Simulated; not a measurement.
# Real and imaginary parts of ε for SiC

Moissanite (SiC), space group P6₃mc (No. 186); a = 3.076 Å and c = 5.048 Å. The program computed the response with PBE, for independent particles, on a mesh of 12 × 12 × 6 k-points, with Gaussian lines of 0.17 eV full width.

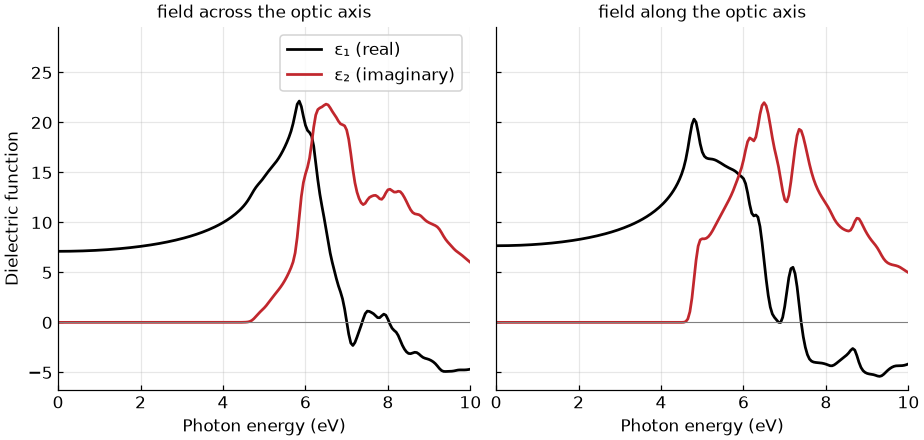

The curve of ε₁ starts from ε∞ = 7.11 with the field across the optic axis, which gives a refractive index of 2.67 for light well below the gap. ε₂ is largest at 6.5 eV, where it reaches 21.8, with a further clear peak at 8.0 eV. ε₁ first turns negative at 7.0 eV. With the field along the optic axis, ε₁ starts from 7.67 (an index of 2.77). ε₂ is largest at 6.5 eV, where it reaches 22.0, with a further clear peak at 7.4 eV. The smallest vertical gap on the mesh is 4.08 eV, yet ε₂ stays very small up to about 4.7 eV: the transitions in between are weak.

Weak waves in the curves can still stem from the k-mesh. Excitons are missing, so measured absorption is stronger near its onset. Local fields are left out too. The smallest gap of all, 2.58 eV on the mesh, is indirect; the weak absorption that sets in there needs phonons and is missing here. PBE as a rule gives too small gaps, so direct absorption probably starts at a higher energy in the real crystal. SiC occurs in many stackings of the same layers; this is one of them.

Measured cost: 11 s on 4 threads of Intel Xeon Platinum 8559C (Emerald Rapids), shared host (SCF and optical response, PBE, SiC, 4 atoms, k-mesh 8×8×5, cutoff 420 eV, dense mesh 12×12×6).
